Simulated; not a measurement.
# C4H12AlN: trial inputs and their diagnosis

Aim: try 3 inputs for C4H12AlN as typed, read how each ends, and find what has to change.

Computed with an electronic-structure code, Gaussian basis. Level: the settings change from run to run.

1 further run of the same task is left out (it didn't finish).

## Step 1: The geometry

The structure was relaxed beforehand with PBE0-D4 in a triple-zeta def2 set.

SMILES `CC[N]([AlH2])CC`, 18 atoms, charge 0, spin multiplicity 1.

Atoms are counted from 1 here; the program's logs count them from 0.

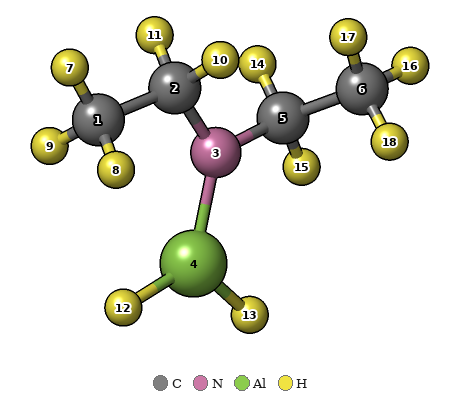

The geometry (carbon grey, nitrogen pink, aluminium green, hydrogen yellow); atoms are numbered from 1 in the order of the file.

## Step 2: Try 1

in.yaml reads:

```yaml
crystal:
  periodic: [false, false, false]
  atoms:
    - {symbol: C, position_ang: [-4.142862, -3.104603, -0.081942]}
    - {symbol: C, position_ang: [-2.528634, -0.228974, 0.364931]}
    - {symbol: N, position_ang: [0.424353, -0.202518, -0.827666]}
    - {symbol: Al, position_ang: [2.436326, -3.152700, -2.431395]}
    - {symbol: C, position_ang: [1.799026, 2.681599, -0.654187]}
    - {symbol: C, position_ang: [2.597105, 3.661250, 2.446091]}
    - {symbol: H, position_ang: [-6.364541, -2.947082, 0.818646]}
    - {symbol: H, position_ang: [-3.028929, -4.928672, 1.018255]}
    - {symbol: H, position_ang: [-4.325238, -3.658520, -2.415714]}
    - {symbol: H, position_ang: [-2.492203, 0.270787, 2.730130]}
    - {symbol: H, position_ang: [-3.800367, 1.559520, -0.663404]}
    - {symbol: H, position_ang: [1.164115, -6.384969, -2.646327]}
    - {symbol: H, position_ang: [5.601837, -2.282977, -3.609132]}
    - {symbol: H, position_ang: [0.331527, 4.327463, -1.655062]}
    - {symbol: H, position_ang: [3.800933, 2.655291, -1.992543]}
    - {symbol: H, position_ang: [3.679574, 5.807741, 2.390512]}
    - {symbol: H, position_ang: [0.662740, 3.864151, 3.855449]}
    - {symbol: H, position_ang: [4.102302, 2.088077, 3.467097]}
basis:
  gaussian: {orbitals: def2-TZVP}
hamiltonian: {xc: {name: r2SCAN50}, dispersion: d4, pseudopotentials: {relativity: none}}
```

On the command line:

```bash
dft run in.yaml --threads 4 --pin off --events-out ev --progress --plain --max-ram 11315MiB
```

What it wrote:

```text
Functional definition: r2SCAN50
  name "r2SCAN50"
  cite "Bursch, Neugebauer, Ehlert & Grimme, J. Chem. Phys. 156, 134105 (2022) doi:10.1063/5.0086040"
  cite "Furness, Kaplan, Ning, Perdew & Sun, J. Phys. Chem. Lett. 11, 8208 (2020) doi:10.1021/acs.jpclett.0c02405"
  cite "Furness, Kaplan, Ning, Perdew & Sun, J. Phys. Chem. Lett. 11, 9248 (2020) doi:10.1021/acs.jpclett.0c03077"
  parent r2scan
  parameter a = 0.5
  parameter k0 = 0.174
  parameter k1 = 0.065
  parameter a1 = 4.9479
  exchange = (1 - a)*r2scan_x(k0 = k0, k1 = k1, a1 = a1) + a*exact_x
  correlation = r2scan_c
1873 factors; their error is unknown
mean field evaluation 1: about -12286.4589 eV, gradient 1.0e2 eV
mean field evaluation 2: about -11953.5708 eV, gradient 1.3e2 eV
mean field evaluation 4: about -12051.8943 eV, gradient 1.9e2 eV
mean field evaluation 8: about -12332.4420 eV, gradient 4.3e1 eV
mean field evaluation 16: about -12342.3553 eV, gradient 3.2e0 eV
mean field evaluation 32: about -12342.8655 eV, gradient 2.4e-5 eV
mean field evaluation 64: about -12342.8248 eV, gradient 2.9e0 eV
mean field -12342.86546852 eV, -453.5919396735 hartree, gradient 1.0e-5 eV, S^2 0.000000; 6 other end points of the search recorded, 0 dependent functions left out
reference -12342.86548903 eV, -453.5919404273 hartree; 28, 28 occupied and 236, 236 virtual orbitals, 1873 factors
Total energy: -12342.95886414 eV, -453.5953718991 hartree
```

It took 46 s on 4 threads of Arm Neoverse V2, shared host; peak memory 0.94 GiB.

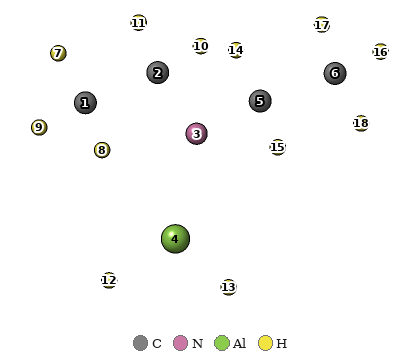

The geometry of this input.

What is wrong: The run converged, but a converged run isn't a right one. The geometry is stretched to more than twice its size. The shortest distance is 2.40 Å (C6–H17), against 1.09 Å in the relaxed molecule. Its energy is no property of the relaxed molecule. Fix: use the relaxed coordinates.

## Step 3: Try 2

in.yaml reads:

```yaml
crystal:
  periodic: [false, false, false]
  atoms:
    - {symbol: C, position_ang: [-3.567604, -2.656248, -0.061045]}
    - {symbol: C, position_ang: [-2.181392, -0.095733, 0.320215]}
    - {symbol: N, position_ang: [0.332071, -0.072060, -0.696303]}
    - {symbol: Al, position_ang: [2.070845, -2.787086, -2.099632]}
    - {symbol: C, position_ang: [1.459426, 2.287745, -0.555349]}
    - {symbol: C, position_ang: [2.222478, 3.136178, 2.156376]}
    - {symbol: H, position_ang: [-5.451788, -2.603201, 0.764401]}
    - {symbol: H, position_ang: [-2.621069, -4.169796, 0.932616]}
    - {symbol: H, position_ang: [-3.581413, -3.170793, -2.108657]}
    - {symbol: H, position_ang: [-2.082998, 0.261101, 2.401156]}
    - {symbol: H, position_ang: [-3.230844, 1.281475, -0.564272]}
    - {symbol: H, position_ang: [0.982060, -5.529676, -2.284229]}
    - {symbol: H, position_ang: [4.853955, -1.922671, -3.128991]}
    - {symbol: H, position_ang: [0.323635, 3.671703, -1.494576]}
    - {symbol: H, position_ang: [3.267020, 2.321031, -1.758574]}
    - {symbol: H, position_ang: [3.161981, 5.104536, 1.978149]}
    - {symbol: H, position_ang: [0.560142, 3.314764, 3.324896]}
    - {symbol: H, position_ang: [3.442429, 1.799673, 2.957043]}
basis:
  gaussian: {orbitals: ANO-RCC-VTZP}
magnetization: {spin_polarized: true, initial_magnetization: 0}
hamiltonian: {xc: {name: wB97X}}
output: {forces: true}
```

Launched as before.

What it wrote:

```text
Functional definition: wB97X
  name "wB97X"
  cite "Chai & Head-Gordon, J. Chem. Phys. 128, 084106 (2008) doi:10.1063/1.2834918"
  cite "Becke, J. Chem. Phys. 107, 8554 (1997) doi:10.1063/1.475007"
  parameter omega = 0.3/bohr
  parameter cx = 0.157706
  parameter cx1 = 0.726479
  parameter cx2 = 1.04760
  parameter cx3 = -5.70635
  parameter cx4 = 13.2794
  parameter css1 = -4.33879
  parameter css2 = 18.2308
  parameter css3 = -31.7430
  parameter css4 = 17.2901
  parameter cos1 = 2.37031
  parameter cos2 = -11.3995
  parameter cos3 = 6.58405
  parameter cos4 = -3.78132
  # The coefficients of nought are those of the uniform gas.
  exchange = spin_sum(e_x_unif_sr(omega)*poly(b97_u_x, 1 - cx, cx1, cx2, cx3, cx4)) + cx*exact_x_sr(omega)
      + exact_x_lr(omega)
  correlation = spin_sum(e_c_pw_same_spin*poly(b97_u_same, 1, css1, css2, css3, css4))
      + integral(e_c_pw_opposite_spin*poly(b97_u_opposite, 1, cos1, cos2, cos3, cos4))
2173 factors; their error is unknown
654 factors; integrals over basis functions are off by at most 6.9e-5 eV
mean field evaluation 1: about -12353.7741 eV, gradient 6.1e1 eV
mean field evaluation 2: about -12173.1339 eV, gradient 9.6e1 eV
mean field evaluation 4: about -12337.0507 eV, gradient 7.2e1 eV
mean field evaluation 8: about -12376.2615 eV, gradient 1.8e0 eV
mean field evaluation 16: about -12381.3756 eV, gradient 3.3e0 eV
Error: SIGTERM received: run cancelled behind 31 evaluations of the mean field
```

Run time: 92 s. Hardware: 4 threads of Arm Neoverse V2, shared host.

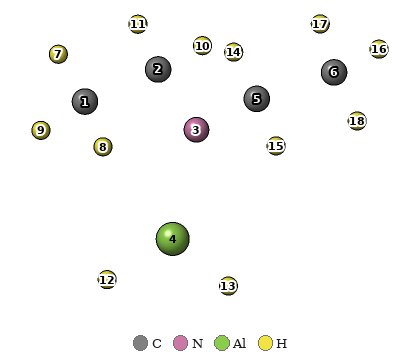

The geometry of this input.

Diagnosis: Time ran out. The coordinates are in bohr but typed as ångström. The shortest distance is 1.94 Å (C2–H11), against 1.09 Å in the relaxed molecule. To mend it, take the coordinates from the file in ångström.

## Step 4: Try 3

in.yaml reads:

```yaml
crystal:
  periodic: [false, false, false]
  atoms:
    - {symbol: C, position_ang: [-3.558581, -2.666751, -0.070385]}
    - {symbol: C, position_ang: [-2.172012, -0.196681, 0.313464]}
    - {symbol: N, position_ang: [0.364505, -0.173956, -0.710938]}
    - {symbol: Al, position_ang: [2.092723, -2.708064, -2.088488]}
    - {symbol: C, position_ang: [1.545303, 2.303404, -0.561925]}
    - {symbol: C, position_ang: [2.230826, 3.144892, 2.101111]}
    - {symbol: H, position_ang: [-5.466929, -2.531445, 0.703190]}
    - {symbol: H, position_ang: [-2.601750, -4.233565, 0.874647]}
    - {symbol: H, position_ang: [-3.715236, -3.142547, -2.075018]}
    - {symbol: H, position_ang: [-2.140720, 0.232597, 2.345091]}
    - {symbol: H, position_ang: [-3.264389, 1.339576, -0.569842]}
    - {symbol: H, position_ang: [0.999936, -5.484476, -2.273107]}
    - {symbol: H, position_ang: [4.811791, -1.961002, -3.100124]}
    - {symbol: H, position_ang: [0.284771, 3.717147, -1.421643]}
    - {symbol: H, position_ang: [3.264875, 2.280807, -1.711528]}
    - {symbol: H, position_ang: [3.160632, 4.988656, 2.053370]}
    - {symbol: H, position_ang: [0.569272, 3.319178, 3.311702]}
    - {symbol: H, position_ang: [3.523741, 1.793589, 2.978121]}
basis:
  gaussian: {orbitals: cc-pVDZ}
magnetization: {spin_polarized: true, initial_magnetization: 2}
hamiltonian: {xc: {name: revPBE0}, dispersion: d3bj}
scf: {lower_state_search: full}
```

Launched as before.

What it wrote:

```text
Functional definition: revPBE0
  name "revPBE0"
  cite "Zhang & Yang, Phys. Rev. Lett. 80, 890 (1998) doi:10.1103/PhysRevLett.80.890"
  cite "Adamo & Barone, J. Chem. Phys. 110, 6158 (1999) doi:10.1063/1.478522"
  cite "Perdew, Burke & Ernzerhof, Phys. Rev. Lett. 77, 3865 (1996) doi:10.1103/PhysRevLett.77.3865"
  parameter a = 0.25
  parameter kappa = 1.245
  parameter beta = 0.06672455060314922
  exchange = (1 - a)*pbe_x(kappa = kappa, mu = beta*pi^2/3) + a*exact_x
  correlation = pbe_c(beta = beta)
1365 factors; integrals over basis functions are off by at most 2.2e-3 eV
mean field evaluation 1: about -12337.9915 eV, gradient 5.8e1 eV
mean field evaluation 2: about -12338.0562 eV, gradient 5.8e1 eV
mean field evaluation 4: about -12109.0290 eV, gradient 1.5e2 eV
mean field evaluation 8: about -12364.2642 eV, gradient 9.5e0 eV
mean field evaluation 16: about -12368.8615 eV, gradient 6.4e-2 eV
mean field evaluation 32: about -12362.8440 eV, gradient 1.6e1 eV
mean field evaluation 64: about -12369.0395 eV, gradient 5.1e-1 eV
mean field evaluation 96: about -12368.7637 eV, gradient 6.3e-1 eV
mean field evaluation 128: about -12367.7792 eV, gradient 3.7e0 eV
mean field evaluation 160: about -12368.3283 eV, gradient 1.4e0 eV
mean field evaluation 192: about -12368.6126 eV, gradient 4.2e-3 eV
mean field evaluation 224: about -12350.8619 eV, gradient 2.1e1 eV
mean field evaluation 256: about -12356.5331 eV, gradient 9.0e0 eV
mean field evaluation 288: about -12331.5186 eV, gradient 3.1e1 eV
mean field evaluation 320: about -12330.6966 eV, gradient 3.2e1 eV
mean field evaluation 352: about -12327.0672 eV, gradient 3.1e1 eV
mean field evaluation 384: about -12352.0879 eV, gradient 2.8e1 eV
mean field evaluation 416: about -12366.3097 eV, gradient 1.3e0 eV
mean field evaluation 448: about -12366.6021 eV, gradient 7.4e-3 eV
mean field evaluation 480: about -12367.8292 eV, gradient 5.3e-2 eV
mean field evaluation 512: about -12367.8293 eV, gradient 9.8e-6 eV
mean field -12369.08778676 eV, -454.5555920945 hartree, gradient 3.4e-6 eV, S^2 8.004500; 16 other end points of the search recorded, 0 dependent functions left out
reference -12369.08788581 eV, -454.5555957345 hartree; 29, 27 occupied and 119, 121 virtual orbitals, 1365 factors
Total energy: -12369.72618562 eV, -454.5790528200 hartree
```

Wall time 72 s (4 threads of Arm Neoverse V2, shared host); peak memory 0.67 GiB.

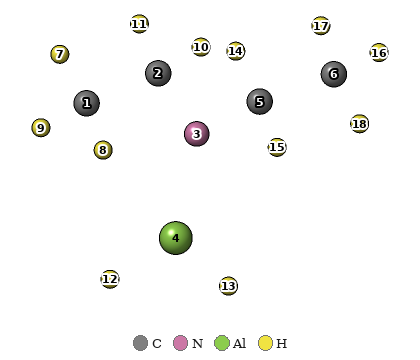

The geometry of this input.

Diagnosis: The run converged, but a converged run isn't a right one. The coordinates are in bohr but typed as ångström. The shortest distance is 2.06 Å (C6–H17), against 1.09 Å in the relaxed molecule. It also asks for charge 0 and multiplicity 3, another species or state than the molecule above. Its energy is no property of the relaxed molecule. Cure: take the coordinates from the file in ångström, and set charge and spin to those of the species named.

## Step 5: Summary

```csv
try,level,ended,cause,time
1,r2SCAN50/def2-TZVP,converged,the geometry is stretched to more than twice its size,46 s
2,wB97X/ANO-RCC-VTZP,timeout,the coordinates are in bohr but typed as ångström,92 s
3,revPBE0/cc-pVDZ,converged,the coordinates are in bohr but typed as ångström,72 s
```

2 converged, 1 timeout. The dangerous case is the input that converges on a wrong geometry, charge, spin, basis or grid: often only a look at the input shows it.
